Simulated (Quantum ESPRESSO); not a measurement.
# Infrared spectrum of Li₂O from first principles

Li₂O in the cubic space group Fm3̄m, with a = 4.491 Å. The modes were computed with LDA in Quantum ESPRESSO, at the computed lattice constants. Each line is drawn with a width of 6 cm⁻¹, chosen for the plot; the lines are those of transverse modes, and the longitudinal ones of polar modes lie higher.

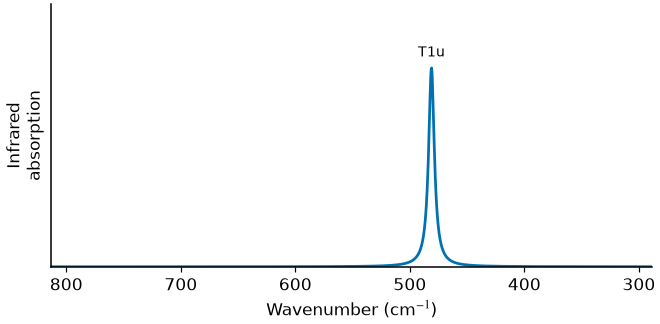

Of the 9 modes at the zone centre three are acoustic. The other 6 lie at two frequencies. Only the T1u mode at 481.1 cm⁻¹ shows in the infrared spectrum.

Wall times in the study that this comes from, which may hold more runs than are used here (LDA, Li2O, 3 atoms, k-mesh 8×8×8, cutoff 92 Ry), on shared hosts:

| program | run | q-mesh | hardware | wall time |
| --- | --- | --- | --- | --- |
| Quantum ESPRESSO's pw.x | SCF | – | 4 MPI ranks of Arm Neoverse V1 | 4 s |
| Quantum ESPRESSO's ph.x | phonons by linear response | 4×4×4 | 4 MPI ranks of Arm Neoverse V1 | 28 min |
| Quantum ESPRESSO's dynmat.x | zone-centre modes, IR and Raman | – | 1 thread of Arm Neoverse V1 | 0.45 s |

Each time is that of one step. Some steps read the files of earlier runs, which need not all be listed here.

[This study's Quantum ESPRESSO runs used version 7.5.]
